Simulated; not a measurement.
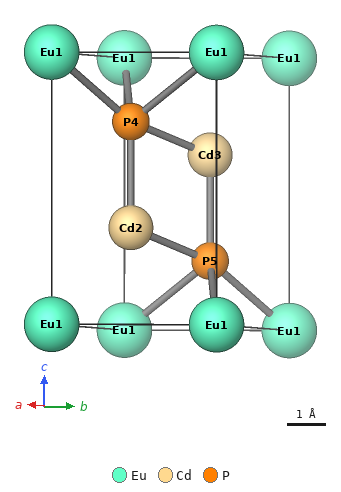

The structure as given in the input (ball-and-stick view of the cell of the calculation, seen at an oblique angle; atoms are numbered from 1 in the order of the input). Near neighbours in the crystal (not all of them lie inside the picture): Eu has 6 P at 3.09 Å; Cd has 4 P at 2.66 to 2.81 Å; P has 4 Cd at 2.66 to 2.81 Å and 3 Eu at 3.09 Å.

## Run report: EuCd₂P₂, geometry relaxation (part 1 of 2)

System: EuCd₂P₂ (P-3m1, 5 atoms in the cell).
Method: DFT PBE+U, scalar-relativistic, plane waves, PAW, Ueff = 6 eV on Eu f, spin-polarised.

The structure derives from a Materials Project entry. Figures and captions count atoms from 1; the log counts them from 0 in places.

Input file
```yaml
crystal:
  lattice:
    - [4.369650071, 0.0, 0.0]
    - [-2.1848250355, 3.7842279672, 0.0]
    - [0.0, 0.0, 7.2029569494]
  atoms:
    - { symbol: Eu, position: [0.0, 0.0, 0.0], spin: 7.57 }
    - { symbol: Cd, position: [0.6666666667, 0.3333333333, 0.362593412] }
    - { symbol: Cd, position: [0.3333333333, 0.6666666667, 0.637406588] }
    - { symbol: P, position: [0.6666666667, 0.3333333333, 0.7522620802] }
    - { symbol: P, position: [0.3333333333, 0.6666666667, 0.2477379198] }
basis:
  ecutwfc: 420
  ecutrho_ratio: 4
kpoints:
  mp_grid: { grid: [6, 6, 4] }
hamiltonian:
  xc: pbe
  hubbard:
    sites:
      - { species: Eu, l: f, u_eff: 6.0, starting_ns: start.occupation_matrices }
    ns_hold: { iters: 6 }
scf:
  occupations: { method: gaussian, width: 0.05 }
  lower_state_search: "off"
output:
  forces: true
  stress: true
  eigenvalues: true
  populations: true
magnetization:
  spin_polarized: true
relax:
  f_tol: 0.01
  max_steps: 40
  cell: { stress_tol: 0.1, fix: [volume] }
```

Run as:
```bash
dft run input.yaml --threads 8 --pin off --max-ram 22528MiB --backend cpu --events-out ev --progress --plain --runs-dir out
```

Output
```
Eu: projections on atomic orbitals take those of the free atom [Kr 4d10] 4f7 5s2 5p6 5d0 6s2, of charge +0.00 (hamiltonian.pseudopotentials.projection_atoms); the dataset's partial waves leave at most 1.0e-3 of an orbital's norm unspanned inside its sphere
Cd: projections on atomic orbitals take those of the free atom [Ar 3d10] 4s2 4p6 4d10 5s2, of charge +0.00 (hamiltonian.pseudopotentials.projection_atoms); the dataset's partial waves leave at most 1.3e-5 of an orbital's norm unspanned inside its sphere
P: projections on atomic orbitals take those of the free atom [Ne] 3s2 3p3, of charge +0.00 (hamiltonian.pseudopotentials.projection_atoms); the dataset's partial waves leave at most 1.0e-7 of an orbital's norm unspanned inside its sphere
hamiltonian.hubbard.sites[].starting_ns: atoms 0 take their starting occupation matrices from start.occupation_matrices, whose run converged (SHA-256 )
Engine: dft, aarch64-unknown-linux-gnu
Pseudopotentials: kind: paw
Pseudopotential: Eu, paw, valence charge 17, recommended cutoff 420 eV (normal), Eu.paw
Pseudopotential: Cd, paw, valence charge 20, recommended cutoff 420 eV (normal), Cd.paw
Pseudopotential: P, paw, valence charge 5, recommended cutoff 420 eV (normal), P.paw
Functional definition: PBE
  parameter kappa = 0.804
  parameter beta = 0.06672455060314922
  exchange = pbe_x(kappa = kappa, mu = beta*pi^2/3)
  correlation = pbe_c(beta = beta)
Crystal: 5 atoms, lattice volume = 119.106 Å³
Basis set: ecut = 420 eV, 2311 PW (Γ), exchange–correlation on 60×60×100 points (8 copies of the dense FFT grid, shifted against one another)
Bands: 45, of which v1, the nominal top of the filled ones, is band 34 counted from 1 (33 counted from 0)
Symmetry: 12 space group operations
Space group: P-3m1 (ITA 164), of the structure as read, at distance tolerance 4.9e-5 Å
Magnetic group: BNS 164.85 (UNI 1315), of the structure as read, at distance tolerance 4.9e-5 Å
k-points: 24 of 144
Non-local potential: Eu, projectors of the file, l = 0: 3, l = 1: 2, l = 2: 2, l = 3: 3
Non-local potential: Cd, projectors of the file, l = 0: 3, l = 1: 2, l = 2: 2, l = 3: 1
Non-local potential: P, projectors of the file, l = 0: 2, l = 1: 2, l = 2: 2
PAW form: soft (Blöchl's): semilocal exchange-correlation on the pseudo side does not see the compensation charge
PAW one-centre angular grid: Eu, 590 points (default); XC on 64 Gauss nodes
PAW one-centre angular grid: Cd, 590 points (default); XC on 64 Gauss nodes
PAW one-centre angular grid: P, 110 points (default); XC on 64 Gauss nodes
Initial density: superposition of atomic densities (chi_scale 0.1, normalization cell)
Starting moments: Σ|m| = 7.57 μB on 1 of 5 sites
Initial wavefunctions: pseudopotential atomic-orbital guess
Functional: x = pbe(κ = 0.804, μ = 0.2195149727645171), c = pbe(β = 0.06672455060314922)
SCF iter   1: F=—  HF=-26789.587911 eV  |F-HF|=—  |Δ(HF+E_count)|=         —  Δρ=1.80e-1 (↑1.80e-1 ↓1.35e-1)  dr2=9.92e0  dr2_m=2.66e1  M=7.000 μB ∫|m|=7.608 μB  β_m=1.00  ethr=3.10e-3  ⟨swp⟩=7.0  Hψ=8080  notcnv=0
preconditioner: auto → Resta (q_TF=auto, 2.479 Å⁻¹)  ε∞=5.7  [insulator: Δε(μ)=0.748 eV  Ē_g=10.964 eV  σ=0.050 eV  W_gap=1.00  n_scr=34 (ndim 8)  ℏωp=23.8 eV  f_vac=0.011  D(μ)=0.00/eV (n_scr^D=0)  ε∞_Penn≈5.7]
spin=Collinear: Resta preconditioning applied to the charge; magnetization (m = ρ↑ − ρ↓) channel mixes plain (no charge-response kernel on spin).
SCF iter   2: F=—  HF=-26782.850308 eV  |F-HF|=—  |Δ(HF+E_count)|=    6.74e0  Δρ=3.51e-2 (↑3.51e-2 ↓1.81e-2)  dr2=3.30e0  dr2_m=5.34e-1  M=7.000 μB ∫|m|=7.316 μB  β_m=1.00  ethr=3.10e-3  ⟨swp⟩=3.1  Hψ=5018  notcnv=0  defer=195
SCF iter   3: F=—  HF=-26784.209271 eV  |F-HF|=—  |Δ(HF+E_count)|=    1.36e0  Δρ=7.44e-3 (↑7.44e-3 ↓6.15e-3)  dr2=2.27e-1  dr2_m=3.21e-3  M=7.000 μB ∫|m|=7.209 μB  β_m=1.00  ethr=3.10e-3  ⟨swp⟩=3.9  Hψ=4305  notcnv=0  defer=186
SCF iter   4: F=—  HF=-26786.927707 eV  |F-HF|=—  |Δ(HF+E_count)|=    2.72e0  Δρ=3.97e-3 (↑3.40e-3 ↓3.97e-3)  dr2=6.28e-2  dr2_m=1.90e-3  M=7.000 μB ∫|m|=7.193 μB  β_m=1.00  ethr=3.38e-4  ⟨swp⟩=3.3  Hψ=4492  notcnv=0  defer=180
SCF iter   5: F=—  HF=-26788.466427 eV  |F-HF|=—  |Δ(HF+E_count)|=    1.54e0  Δρ=3.30e-3 (↑3.30e-3 ↓2.06e-3)  dr2=1.02e-2  dr2_m=6.65e-3  M=7.000 μB ∫|m|=7.171 μB  β_m=0.30  ethr=9.37e-5  ⟨swp⟩=2.8  Hψ=3794  notcnv=0  defer=180
Mixer restart at iter 5: flushing history
spin-set hold released at iteration 5 (site moments contracting): the magnetisation degrees of freedom join the quasi-Newton model from the next iteration; the mixer history was flushed
SCF iter   6: F=—  HF=-26789.012957 eV  |F-HF|=—  |Δ(HF+E_count)|=   5.47e-1  Δρ=2.54e-3 (↑1.94e-3 ↓2.54e-3)  dr2=4.77e-3  dr2_m=4.86e-3  M=7.000 μB ∫|m|=7.171 μB  β_m=0.65  ethr=1.53e-5  ⟨swp⟩=2.1  Hψ=3814  notcnv=0  defer=180
SCF iter   7: F=—  HF=-26789.664383 eV  |F-HF|=—  |Δ(HF+E_count)|=   6.51e-1  Δρ=4.92e-3 (↑4.92e-3 ↓8.19e-4)  dr2=1.79e-2  dr2_m=8.69e-3  M=7.000 μB ∫|m|=7.156 μB  β_m=0.65  ethr=7.12e-6  ⟨swp⟩=3.1  Hψ=4612  notcnv=0  defer=180
Mixer restart at iter 7: flushing history
SCF iter   8: F=—  HF=-26789.655611 eV  |F-HF|=—  |Δ(HF+E_count)|=         —  Δρ=8.25e-4 (↑8.25e-4 ↓6.91e-4)  dr2=2.70e-4  dr2_m=5.94e-4  M=7.000 μB ∫|m|=7.166 μB  β_m=0.65  ethr=7.12e-6  ⟨swp⟩=2.4  Hψ=3871  notcnv=0  defer=180
SCF iter   9: F=—  HF=-26789.656278 eV  |F-HF|=—  |Δ(HF+E_count)|=   6.67e-4  Δρ=4.58e-4 (↑4.58e-4 ↓2.94e-4)  dr2=1.40e-4  dr2_m=1.40e-4  M=7.000 μB ∫|m|=7.166 μB  β_m=0.82  ethr=4.03e-7  ⟨swp⟩=2.0  Hψ=3166  notcnv=0  defer=180
SCF iter  10: F=—  HF=-26789.656519 eV  |F-HF|=—  |Δ(HF+E_count)|=   2.41e-4  Δρ=2.05e-4 (↑2.05e-4 ↓5.10e-5)  dr2=6.75e-5  dr2_m=1.00e-5  M=7.000 μB ∫|m|=7.167 μB  β_m=0.65  ethr=2.09e-7  ⟨swp⟩=2.0  Hψ=2993  notcnv=0  defer=180
SCF iter  11: F=—  HF=-26789.656501 eV  |F-HF|=—  |Δ(HF+E_count)|=   1.81e-5  Δρ=3.86e-5 (↑3.61e-5 ↓3.86e-5)  dr2=1.33e-5  dr2_m=9.53e-8  M=7.000 μB ∫|m|=7.167 μB  β_m=0.82  ethr=1.01e-7  ⟨swp⟩=2.0  Hψ=2933  notcnv=0  defer=180
SCF iter  12: F=—  HF=-26789.656521 eV  |F-HF|=—  |Δ(HF+E_count)|=   1.98e-5  Δρ=1.03e-5 (↑1.03e-5 ↓8.80e-6)  dr2=5.82e-7  dr2_m=5.24e-9  M=7.000 μB ∫|m|=7.167 μB  β_m=0.83  ethr=1.99e-8  ⟨swp⟩=2.0  Hψ=3073  notcnv=0  defer=180
SCF iter  13: F=-26789.656521 eV  HF=-26789.656521 eV  |F-HF|=2.72e-8  |Δ(HF+E_count)|=   5.64e-7  Δρ=3.80e-6 (↑3.68e-6 ↓3.80e-6)  dr2=6.87e-8  dr2_m=7.22e-10  M=7.000 μB ∫|m|=7.167 μB  ethr=1.49e-10  ⟨swp⟩=15.1  Hψ=13582  notcnv=0
SCF 1 converged in 13 iterations: F = -26789.656521 eV  dr2 = 6.87e-8
  greatest PAW one-centre occupation: 1.000 electrons in one spin orbital (limit 2), on the Cd atom at site 2 (counted from 0), in its partial waves of l = 0
relax step   1: F+E_penalty+E_count = -26789.65652148 eV  Δ(F+E_penalty+E_count) = +0.000e0 eV  max|allowed force component| = 4.023e-2 eV/Å  Δτ_max = 0.0000 Å  P = -0.098 GPa  Ω = 119.106 Å³  fix = [volume]  reactions: volume -0.098 GPa  (13 SCF iters, dr2 threshold 1.00e-7 eV, accepted)
Initial density: handed on by an earlier stage of this run
Starting moments: Σ|m| = 7.57 μB on 1 of 5 sites; this step starts from the density that it was given
Initial wavefunctions: those handed on with the density
iter 1 solved again at ethr=2.00e-6 eV; its pass at ethr=3.10e-3 eV (dr2=1.34e-3 eV) is discarded
SCF iter   1: F=—  HF=-26789.656929 eV  |F-HF|=—  |Δ(HF+E_count)|=         —  Δρ=3.69e-4 (↑3.69e-4 ↓3.16e-4)  dr2=1.36e-3  dr2_m=7.51e-5  M=7.000 μB ∫|m|=7.167 μB  β_m=0.30  ethr=2.00e-6  ⟨swp⟩=3.0  Hψ=11154  notcnv=0
preconditioner: auto → Resta (q_TF=auto, 2.479 Å⁻¹)  ε∞=4.8  [insulator: Δε(μ)=0.384 eV  Ē_g=12.226 eV  σ=0.050 eV  W_gap=1.00  n_scr=34 (ndim 8)  ℏωp=23.8 eV  f_vac=0.028  D(μ)=0.00/eV (n_scr^D=0)  ε∞_Penn≈4.8]
spin=Collinear: Resta preconditioning applied to the charge; magnetization (m = ρ↑ − ρ↓) channel mixes plain (no charge-response kernel on spin).
SCF iter   2: F=—  HF=-26789.656777 eV  |F-HF|=—  |Δ(HF+E_count)|=   1.52e-4  Δρ=2.57e-4 (↑2.57e-4 ↓2.23e-4)  dr2=5.06e-4  dr2_m=4.02e-5  M=7.000 μB ∫|m|=7.168 μB  β_m=0.55  ethr=2.00e-6  ⟨swp⟩=1.2  Hψ=2195  notcnv=0
SCF iter   3: F=—  HF=-26789.656696 eV  |F-HF|=—  |Δ(HF+E_count)|=   8.12e-5  Δρ=5.05e-5 (↑5.05e-5 ↓4.74e-5)  dr2=8.64e-6  dr2_m=1.23e-6  M=7.000 μB ∫|m|=7.168 μB  β_m=0.71  ethr=7.56e-7  ⟨swp⟩=2.0  Hψ=2612  notcnv=0
SCF iter   4: F=—  HF=-26789.656698 eV  |F-HF|=—  |Δ(HF+E_count)|=   2.27e-6  Δρ=3.17e-5 (↑3.17e-5 ↓1.11e-5)  dr2=1.79e-6  dr2_m=2.08e-7  M=7.000 μB ∫|m|=7.168 μB  β_m=0.59  ethr=1.29e-8  ⟨swp⟩=2.2  Hψ=3726  notcnv=0
SCF iter   5: F=—  HF=-26789.656698 eV  |F-HF|=—  |Δ(HF+E_count)|=   6.04e-7  Δρ=8.51e-6 (↑8.51e-6 ↓6.32e-6)  dr2=2.40e-7  dr2_m=1.75e-8  M=7.000 μB ∫|m|=7.168 μB  β_m=0.71  ethr=2.67e-9  ⟨swp⟩=2.4  Hψ=2998  notcnv=0
SCF iter   6: F=—  HF=-26789.656698 eV  |F-HF|=—  |Δ(HF+E_count)|=   7.61e-8  Δρ=2.96e-6 (↑2.96e-6 ↓2.95e-6)  dr2=3.40e-8  dr2_m=2.89e-9  M=7.000 μB ∫|m|=7.168 μB  β_m=0.83  ethr=3.59e-10  ⟨swp⟩=2.8  Hψ=3383  notcnv=0
SCF iter   7: F=—  HF=-26789.656698 eV  |F-HF|=—  |Δ(HF+E_count)|=   1.87e-8  Δρ=1.19e-6 (↑1.11e-6 ↓1.19e-6)  dr2=5.18e-9  dr2_m=5.00e-11  M=7.000 μB ∫|m|=7.168 μB  β_m=0.83  ethr=5.07e-11  ⟨swp⟩=4.8  Hψ=9330  notcnv=0
Mixer restart at iter 7: flushing history
SCF iter   8: F=—  HF=-26789.656698 eV  |F-HF|=—  |Δ(HF+E_count)|=         —  Δρ=9.96e-7 (↑9.09e-7 ↓9.96e-7)  dr2=3.56e-9  dr2_m=2.81e-11  M=7.000 μB ∫|m|=7.168 μB  β_m=0.83  ethr=7.74e-12  ⟨swp⟩=1.0  Hψ=2160  notcnv=0
SCF iter   9: F=-26789.656698 eV  HF=-26789.656698 eV  |F-HF|=4.22e-9  |Δ(HF+E_count)|=   1.56e-7  Δρ=7.95e-7 (↑7.95e-7 ↓4.94e-7)  dr2=1.45e-9  dr2_m=1.18e-10  M=7.000 μB ∫|m|=7.168 μB  ethr=5.31e-12  ⟨swp⟩=3.3  Hψ=5207  notcnv=0
SCF 2 converged in 9 iterations: F = -26789.656698 eV  dr2 = 1.45e-9
relax step   2: F+E_penalty+E_count = -26789.65669811 eV  Δ(F+E_penalty+E_count) = -1.766e-4 eV  max|allowed force component| = 2.931e-2 eV/Å  Δτ_max = 0.0111 Å  P = -0.005 GPa  Ω = 119.106 Å³  energy of the carried Pulay correction = +1.559e-17 eV  fix = [volume]  reactions: volume -0.005 GPa  (9 SCF iters, dr2 threshold 1.01e-7 eV, accepted)
iter 1 solved again at ethr=2.87e-7 eV; its pass at ethr=3.10e-3 eV (dr2=1.92e-4 eV) is discarded
SCF iter   1: F=—  HF=-26789.656896 eV  |F-HF|=—  |Δ(HF+E_count)|=         —  Δρ=1.20e-4 (↑1.20e-4 ↓1.06e-4)  dr2=1.98e-4  dr2_m=5.59e-6  M=7.000 μB ∫|m|=7.168 μB  β_m=0.30  ethr=2.87e-7  ⟨swp⟩=3.0  Hψ=10603  notcnv=0
preconditioner: auto → Resta (q_TF=auto, 2.479 Å⁻¹)  ε∞=4.8  [insulator: Δε(μ)=0.389 eV  Ē_g=12.219 eV  σ=0.050 eV  W_gap=1.00  n_scr=34 (ndim 8)  ℏωp=23.8 eV  f_vac=0.028  D(μ)=0.00/eV (n_scr^D=0)  ε∞_Penn≈4.8]
spin=Collinear: Resta preconditioning applied to the charge; magnetization (m = ρ↑ − ρ↓) channel mixes plain (no charge-response kernel on spin).
SCF iter   2: F=—  HF=-26789.656873 eV  |F-HF|=—  |Δ(HF+E_count)|=   2.38e-5  Δρ=8.39e-5 (↑8.39e-5 ↓7.33e-5)  dr2=7.49e-5  dr2_m=3.04e-6  M=7.000 μB ∫|m|=7.168 μB  β_m=0.55  ethr=2.87e-7  ⟨swp⟩=1.0  Hψ=2162  notcnv=0
SCF iter   3: F=—  HF=-26789.656851 eV  |F-HF|=—  |Δ(HF+E_count)|=   2.11e-5  Δρ=1.69e-5 (↑1.65e-5 ↓1.69e-5)  dr2=1.27e-6  dr2_m=7.48e-8  M=7.000 μB ∫|m|=7.168 μB  β_m=0.74  ethr=1.12e-7  ⟨swp⟩=2.0  Hψ=2506  notcnv=0
SCF iter   4: F=—  HF=-26789.656859 eV  |F-HF|=—  |Δ(HF+E_count)|=   7.97e-6  Δρ=1.06e-5 (↑1.06e-5 ↓3.85e-6)  dr2=2.01e-7  dr2_m=2.42e-8  M=7.000 μB ∫|m|=7.168 μB  β_m=0.64  ethr=1.89e-9  ⟨swp⟩=2.1  Hψ=3461  notcnv=0
SCF iter   5: F=—  HF=-26789.656859 eV  |F-HF|=—  |Δ(HF+E_count)|=   6.04e-8  Δρ=3.40e-6 (↑3.40e-6 ↓2.01e-6)  dr2=2.95e-8  dr2_m=2.39e-9  M=7.000 μB ∫|m|=7.168 μB  β_m=0.65  ethr=2.99e-10  ⟨swp⟩=2.2  Hψ=3085  notcnv=0
SCF iter   6: F=—  HF=-26789.656859 eV  |F-HF|=—  |Δ(HF+E_count)|=   5.92e-9  Δρ=1.03e-6 (↑1.03e-6 ↓9.90e-7)  dr2=4.80e-9  dr2_m=2.32e-10  M=7.000 μB ∫|m|=7.168 μB  β_m=0.83  ethr=4.41e-11  ⟨swp⟩=2.4  Hψ=3243  notcnv=0
SCF iter   7: F=-26789.656859 eV  HF=-26789.656859 eV  |F-HF|=8.37e-11  |Δ(HF+E_count)|=   3.56e-9  Δρ=3.34e-7 (↑3.34e-7 ↓3.24e-7)  dr2=5.10e-10  dr2_m=6.77e-12  M=7.000 μB ∫|m|=7.168 μB  ethr=7.17e-12  ⟨swp⟩=4.1  Hψ=8598  notcnv=0
SCF 3 converged in 7 iterations: F = -26789.656859 eV  dr2 = 5.10e-10
relax step   3: F+E_penalty+E_count = -26789.65685938 eV  Δ(F+E_penalty+E_count) = -1.613e-4 eV  max|allowed force component| = 3.728e-3 eV/Å  Δτ_max = 0.0044 Å  P = -0.038 GPa  Ω = 119.106 Å³  energy of the carried Pulay correction = -7.796e-18 eV  fix = [volume]  reactions: volume -0.038 GPa  (7 SCF iters, dr2 threshold 5.37e-8 eV, accepted)
Initial wavefunctions: pseudopotential atomic-orbital guess (no wavefunctions were taken with the density)
iter 1 solved again at ethr=2.16e-7 eV; its pass at ethr=3.10e-3 eV (dr2=1.45e-4 eV) is discarded
```

The PBE+U fixed-volume relaxation behind this (5 atoms in its input) took 11 s (wall time) on 8 threads of Arm Neoverse V2, with a peak memory of 0.81 GiB. The host was shared, and the program was a development build.
